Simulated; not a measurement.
## Electronic structure of MnSe in real space

The calculation's input:

```
crystal:
  lattice:
    - [0.0, 2.5540383688, 2.5540383688]
    - [2.5540383688, 0.0, 2.5540383688]
    - [2.5540383688, 2.5540383688, 0.0]
  atoms:
    - { symbol: Mn, position: [0.0, 0.0, 0.0], spin: 3.93 }
    - { symbol: Se, position: [0.5, 0.5, 0.5] }
basis:
  ecutwfc: 420
kpoints:
  mp_grid: { grid: [14, 14, 14] }
hamiltonian:
  xc: lda
scf:
  occupations: { method: gaussian, width: 0.2 }
output:
  forces: true
  stress: true
  eigenvalues: true
  populations: true
  write_density: true
  write_potential: true
  elf: true
  volumetric_format: npy
magnetization:
  spin_polarized: true
relax:
  adjacent_minimum: "off"
  f_tol: 0.001
  max_steps: 60
  cell: { stress_tol: 0.02, p_target: 8.0 }
```

Run with:

```sh
dft run input.yaml --threads 1 --pin off --max-ram 3072MiB --backend cpu --events-out ev --progress --plain --runs-dir out
```

Below, planes, directions and counts refer to the conventional cell (a = 4.96 Å, b = 4.96 Å, c = 4.96 Å, α = 90.00°, β = 90.00°, γ = 90.00°).

The fields are those of the run's last geometry, not of the input's.

Space group Fm-3m; computed pressure about 8 GPa in this cell; spin-polarised.

Theory: DFT LDA, scalar-relativistic, plane waves, PAW.

Core electrons are frozen (PAW), and the valence fields are smoothed inside the atomic spheres.

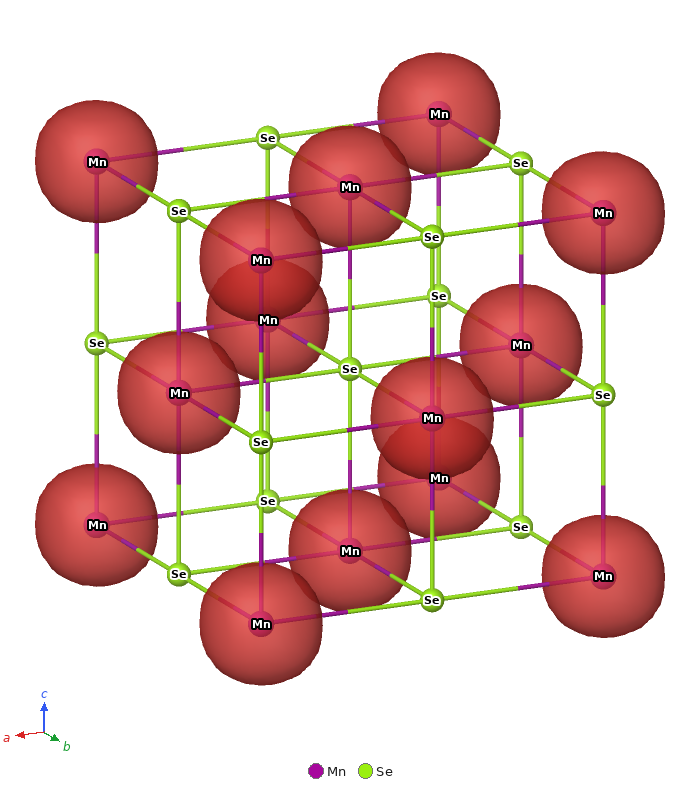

Figure 1. Isosurfaces of the spin density at +0.3 (red) and −0.3 e/Å³ (blue), seen at an oblique angle. Sticks mark near contacts.

### Which atoms carry the moments, and with what signs?

The spin density sits on Mn: +3.2 μB (×4) in one cell of 8 atoms, with smaller moments on other sites: Se (up to +0.06 μB): parallel moments, as they must be, since the calculation's own cell holds one magnetic site. The cell of the calculation (2 atoms) carries 3.6 μB of net spin moment. Only one sign reaches the isovalue.

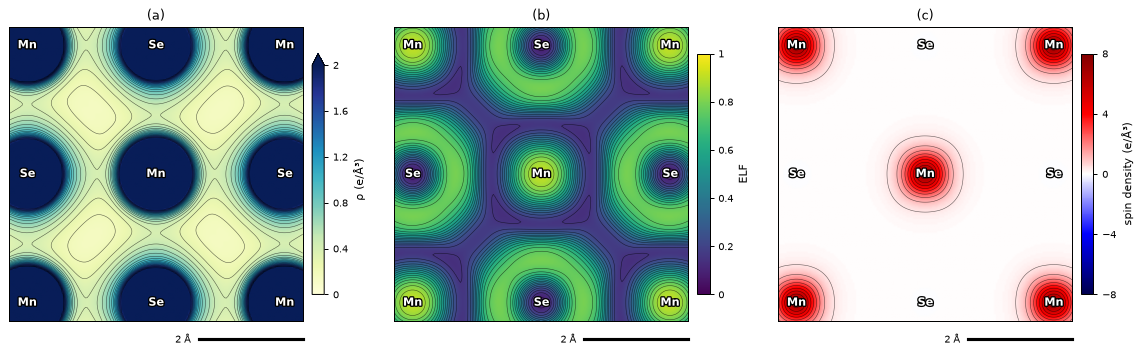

Figure 2. (a) valence charge density (pseudo); (b) electron localisation function; (c) magnetisation density (up minus down) on the (001) plane of the conventional cell.

### What does the map show?

The plane passes through Mn and Se nuclei. Mn–Se (2.48 Å): ρ is about 0.43 e/Å³ halfway; the ELF is about 0.45 at the midpoint. Between the atoms the lowest density in this plane is 0.15 e/Å³. The features right at Mn lie inside the PAW spheres, where the map follows smoothed inner orbitals and isn't to be read closely.

### Metal or insulator at this level of theory?

It is gapless in this calculation (a metal or semimetal); semilocal functionals without U, or without the true magnetic order, often close the gap of such compounds.

A run of the LDA cell relaxation behind this (2 atoms in its input) took 39 s on one thread of Arm Neoverse V2, with a peak memory of 0.42 GiB. The host was shared with other jobs. The program was a development build.
